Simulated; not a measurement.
# AlNi: superlattices, part 4 of 4

Aim: for AlNi, find the formation energy and gap of short-period superlattices.

DFT PBE, scalar-relativistic, plane waves, PAW. The steps go on from the part before.

### Step 16. More of the same log: superlattice of 1 and 5 planes along [0 0 1]

Output, continued:

```text
  E_xc         = -897.859342
  E_vxc        = -981.019021  (∫ρ·V_xc dr)
  E_paw        = -20225.891499  (= ΣΔE_a)
  E_vpaw       = -5277.510485  (= ΣTr[D̂ρ^β])
  E_aug_tail   = 0.002099  (compensation charges beyond the density's cutoff)
  E_ewald      = -23337.578460
  E_smearing   = -0.028440  (= −TS)
  E_closure    = 0.000000  (closes the sum)
  Σ components = -54495.793895   (vs F -54495.793895, Δ=0.00e0)
--- Forces (eV/Å), atoms counted from 1 ---
  atom   1  Al    -0.00000000     0.00000000     0.00000000
  atom   2  Ni    -0.00000000     0.00000000     0.00394488
  atom   3  Ga    -0.00000000     0.00000000    -0.00881534
  atom   4  Ni    -0.00000000     0.00000000     0.00396482
  atom   5  Ga    -0.00000000     0.00000000    -0.00683591
  atom   6  Ni     0.00000000     0.00000000     0.00446996
  atom   7  Ga     0.00000000     0.00000000     0.00000000
  atom   8  Ni    -0.00000000     0.00000000    -0.00446996
  atom   9  Ga    -0.00000000     0.00000000     0.00683591
  atom  10  Ni     0.00000000     0.00000000    -0.00396482
  atom  11  Ga    -0.00000000     0.00000000     0.00881534
  atom  12  Ni     0.00000000     0.00000000    -0.00394488
  max |Σ_I F_I| component: 1.73e-18 eV/Å
--- Stress (GPa, compression-positive) ---
        0.007778      -0.000000       0.000000
       -0.000000       0.007778       0.000000
        0.000000       0.000000      -0.048182
  P = ⅓ Tr σ = -0.0109 GPa (-0.109 kbar)
--- Band table (eV; the first three rows and the last of 56) ---
  k-point 0: bands = ["-87.5337", "-87.5329", "-87.4657", "-87.4651", "-87.4543", "-87.4543", "-47.9559", "-47.9435", "-47.9430", "-47.9430", "-47.9420", "-47.9420", "-47.8967", "-47.8880", "-47.8776", "-47.8776", "-47.8769", "-47.8769", "-47.8765", "-47.8754", "-47.8669", "-47.8669", "-47.8669", "-47.8669", "0.4667", "0.4795", "0.4837", "0.4935", "0.5068", "0.5095", "0.5345", "0.5932", "0.6475", "0.6788", "0.6910", "0.6910", "0.7138", "0.7138", "0.7399", "0.7399", "0.7626", "0.7626", "0.7715", "0.7715", "0.7750", "0.7818", "0.7880", "0.8001", "0.8003", "3.8128", "4.2478", "4.4975", "5.7502", "6.0725", "7.9776", "8.8312", "11.2727", "11.2804", "12.6291", "12.7311", "12.7725", "12.8768", "12.9262", "12.9431", "13.0181", "13.0386", "13.0862", "13.5200", "13.5200", "13.6834", "13.6834", "13.7012", "13.7012", "14.0636", "14.0636", "14.0991", "14.0991", "14.2362", "14.2858", "14.3175", "14.3175", "14.3414", "14.3443", "14.3536", "14.3537", "15.0810", "15.3802", "15.4026", "17.6653", "17.8231", "20.5829", "20.5829", "20.6627", "21.2920", "21.2920", "21.4378", "21.4378", "23.2461", "23.2461", "23.5355", "23.5355", "23.7244", "25.3622", "25.7411", "25.7411", "26.0807"]
  k-point 1: bands = ["-87.5337", "-87.5329", "-87.4657", "-87.4652", "-87.4543", "-87.4543", "-47.9559", "-47.9435", "-47.9430", "-47.9430", "-47.9420", "-47.9420", "-47.8967", "-47.8880", "-47.8776", "-47.8776", "-47.8769", "-47.8769", "-47.8765", "-47.8755", "-47.8669", "-47.8669", "-47.8669", "-47.8669", "0.4667", "0.4794", "0.4839", "0.4936", "0.5067", "0.5095", "0.5336", "0.5943", "0.6466", "0.6791", "0.6910", "0.6910", "0.7138", "0.7138", "0.7398", "0.7398", "0.7626", "0.7626", "0.7715", "0.7715", "0.7750", "0.7818", "0.7880", "0.8001", "0.8003", "3.8643", "4.0568", "4.8767", "5.1694", "6.8304", "7.2036", "9.8824", "9.9296", "12.2245", "12.3226", "12.7312", "12.7884", "12.8876", "12.9160", "12.9757", "12.9805", "13.0614", "13.0785", "13.5510", "13.5510", "13.5804", "13.5804", "13.8708", "13.8708", "13.8820", "13.8820", "14.2311", "14.2311", "14.2362", "14.2695", "14.2695", "14.2858", "14.3414", "14.3443", "14.3537", "14.3537", "15.1194", "15.1420", "16.1784", "16.2329", "19.4401", "19.7457", "20.7361", "20.7361", "20.8377", "20.8377", "22.1438", "22.1438", "22.3609", "22.3609", "23.7244", "24.5438", "24.5438", "24.8810", "24.8810", "25.7837", "26.0737"]
  k-point 2: bands = ["-87.5336", "-87.5329", "-87.4656", "-87.4651", "-87.4543", "-87.4543", "-47.9558", "-47.9443", "-47.9434", "-47.9433", "-47.9429", "-47.9419", "-47.8966", "-47.8879", "-47.8790", "-47.8782", "-47.8775", "-47.8768", "-47.8764", "-47.8753", "-47.8682", "-47.8682", "-47.8668", "-47.8668", "0.4769", "0.4911", "0.4930", "0.5052", "0.5182", "0.5208", "0.5427", "0.6019", "0.6570", "0.6766", "0.6888", "0.6906", "0.7009", "0.7137", "0.7291", "0.7401", "0.7536", "0.7629", "0.7644", "0.7691", "0.7725", "0.7751", "0.7805", "0.7928", "0.7929", "3.9394", "4.3728", "4.6223", "5.8667", "6.1916", "8.0600", "8.9688", "11.3466", "11.3549", "12.6555", "12.7263", "12.7974", "12.8837", "12.9204", "12.9383", "13.0312", "13.0505", "13.1184", "13.4948", "13.5433", "13.6419", "13.6578", "13.6995", "13.7206", "13.9858", "14.0153", "14.0622", "14.0885", "14.1939", "14.2396", "14.2517", "14.2894", "14.3082", "14.3174", "14.3184", "14.3236", "15.0798", "15.4380", "15.4597", "17.8168", "17.9752", "19.5370", "20.1911", "20.2937", "20.7853", "20.8603", "21.4776", "21.6099", "21.9320", "22.0467", "23.3874", "23.6511", "23.6635", "24.8331", "25.5514", "25.7310", "25.7969"]
  k-point 55: bands = ["-87.5314", "-87.5306", "-87.4634", "-87.4628", "-87.4520", "-87.4520", "-47.9609", "-47.9609", "-47.9598", "-47.9598", "-47.9524", "-47.9403", "-47.8956", "-47.8956", "-47.8947", "-47.8947", "-47.8931", "-47.8848", "-47.8848", "-47.8848", "-47.8848", "-47.8847", "-47.8732", "-47.8722", "0.4785", "0.4946", "0.5128", "0.5285", "0.5342", "0.5473", "0.5473", "0.5788", "0.5788", "0.6162", "0.6162", "0.6228", "0.6497", "0.6497", "0.6675", "0.6675", "0.6880", "0.7708", "0.8475", "0.8989", "0.9122", "0.9151", "0.9166", "0.9317", "0.9317", "9.8240", "9.9561", "10.4565", "10.6262", "11.4010", "11.4465", "11.6265", "11.6265", "11.6429", "11.6429", "11.8961", "11.8961", "11.9379", "11.9379", "12.3705", "12.3705", "12.4418", "12.4418", "12.8072", "13.0433", "13.6856", "13.7758", "14.1019", "14.1019", "14.2038", "14.2038", "14.6380", "14.6421", "14.7243", "14.7410", "14.7825", "14.7937", "14.8054", "14.8081", "15.5194", "15.5194", "15.7004", "15.7004", "16.1902", "16.4697", "16.7823", "16.9285", "17.0212", "17.1845", "17.6750", "17.6750", "17.9386", "17.9931", "17.9931", "18.0787", "18.1912", "18.3405", "18.6756", "18.8749", "20.0379", "20.0410", "20.7558"]
--- Relaxed structure (3 steps of the walk, 3 accepted, 1 SCFs on fresh bases) ---
  F+E_penalty+E_count = -54495.79389504 eV   max|allowed force component| = 8.815e-3 eV/Å   (the final SCF, on the basis selected at the relaxed cell)
  cell:  # Å, volume = 148.4147 Å³
    - [2.9151926166219133, 6.624250586260497e-36, 0.0]
    - [6.624250586260497e-36, 2.9151926166219133, 0.0]
    - [0.0, 0.0, 17.463950115141273]
  atoms:
    - { symbol: Al, position: [3.243285195915693e-32, 3.525309995560536e-33, 2.480716372217231e-20] }
    - { symbol: Ni, position: [0.5, 0.5, 0.08186564582167745] }
    - { symbol: Ga, position: [3.877840995116589e-33, 1.4101239982242142e-33, 0.1652550641914058] }
    - { symbol: Ni, position: [0.5, 0.5, 0.24900345161865248] }
    - { symbol: Ga, position: [-5.1116994935627764e-33, -1.7626549977802673e-34, 0.33268670794747107] }
    - { symbol: Ni, position: [0.5, 0.5, 0.41637406789544795] }
    - { symbol: Ga, position: [-9.8708679875695e-33, -1.7626549977802675e-33, 0.5000000000000001] }
    - { symbol: Ni, position: [0.5, 0.5, 0.5836259321045522] }
    - { symbol: Ga, position: [-5.1116994935627764e-33, 8.81327498890134e-34, 0.667313292052529] }
    - { symbol: Ni, position: [0.5, 0.5, 0.7509965483813474] }
    - { symbol: Ga, position: [4.93543399378475e-33, 3.5253099955605354e-34, 0.8347449358085944] }
    - { symbol: Ni, position: [0.5, 0.5, 0.9181343541783228] }
--- Löwdin populations: 12 sites ---
  site symbol       q [e]
     0     Al      3.2599
     1     Ni     17.4601
     2     Ga     13.4884
     3     Ni     17.4025
     4     Ga     13.4655
     5     Ni     17.4017
     6     Ga     13.4686
     7     Ni     17.4017
     8     Ga     13.4655
     9     Ni     17.4025
    10     Ga     13.4884
    11     Ni     17.4601
  spilling = 0.004745 (of n_electrons = 176.000000)
```

Run time: 1.8 min. Hardware: 2 threads of Arm Neoverse V2, shared host; peak memory 0.95 GiB.

Step by step:

```
step  energy from step 1 (eV/cell)  largest force component (eV/Å)  pressure (GPa)  volume (Å³)
   1                        0.0000                          0.0913            0.00       148.41
   2                       -0.0035                          0.0582           -0.01       148.41
   3                       -0.0046                          0.0088           -0.01       148.41
   4                       -0.0046                          0.0088           -0.01       148.41
```

Step 1 is the start. Step 4 repeats the geometry before on a plane-wave basis chosen anew for that cell, so the energy can jump there without any move; the table keeps such jumps.

| input's cell | before | after | change |
| --- | --- | --- | --- |
| a (Å) | 2.914 | 2.915 | +0.1 % |
| b (Å) | 2.914 | 2.915 | +0.1 % |
| c (Å) | 17.482 | 17.464 | -0.1 % |
| volume (Å³/atom) | 12.37 | 12.37 | +0.0 % |

The largest move, 0.03 Å, apart from the change of the cell, is shared by several atoms, Ni12 among them.

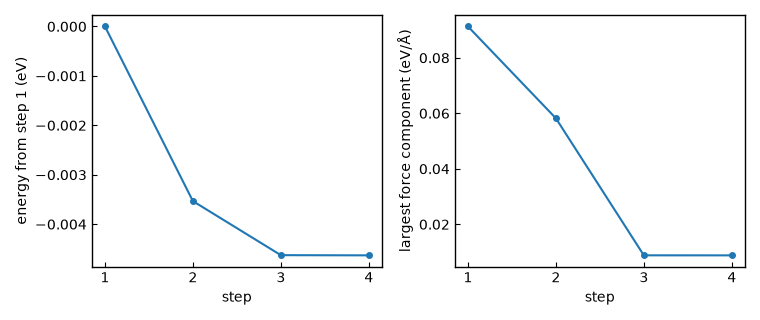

How energy and force went from step to step.

By site:

| atom | Löwdin electrons |
| --- | --- |
| Al1 | 3.26 |
| Ni2 | 17.46 |
| Ga3 | 13.49 |
| Ni4 | 17.40 |
| Ga5 | 13.47 |
| Ni6 | 17.40 |
| Ga7 | 13.47 |
| Ni8 | 17.40 |
| Ga9 | 13.47 |
| Ni10 | 17.40 |
| Ga11 | 13.49 |
| Ni12 | 17.46 |

The Löwdin counts miss 0.83 of the 176 electrons, which the atomic orbitals do not span, so they are no charges.

From the relaxation run:

- formation energy (meV/atom): -1.3
- volume (Å³/atom): 12.37
- gap on the mesh (eV): 0

### Step 17. Summary of results

What follows sums up all 4 parts.

| quantity | value |
| --- | --- |
| 3/3 superlattice along [110] | formation energy -1.2 meV/atom; volume 12.26 Å³/atom; gap on the mesh 0 eV |
| 2/4 superlattice along [110] | formation energy -1.4 meV/atom; volume 12.32 Å³/atom; gap on the mesh 0 eV |
| 1/5 superlattice along [001] | formation energy -1.3 meV/atom; volume 12.37 Å³/atom; gap on the mesh 0 eV |
| step 5, run with f_tol 1.0e-09 (against step 4) | converged |
| step 13, run with occupations.method cold, occupations.width 0.01 (against step 11) | 0.0 meV/atom |

The formation energy is lowest for the 2/4 superlattice along [110] (-1.4 meV/atom) and highest for the 3/3 superlattice along [110] (-1.2 meV/atom). The formation energy is within noise of zero. Each relaxation kept the symmetry of its start. A spin-polarised run here lost its starting moments, which speaks against magnetism, though one start doesn't rule it out.
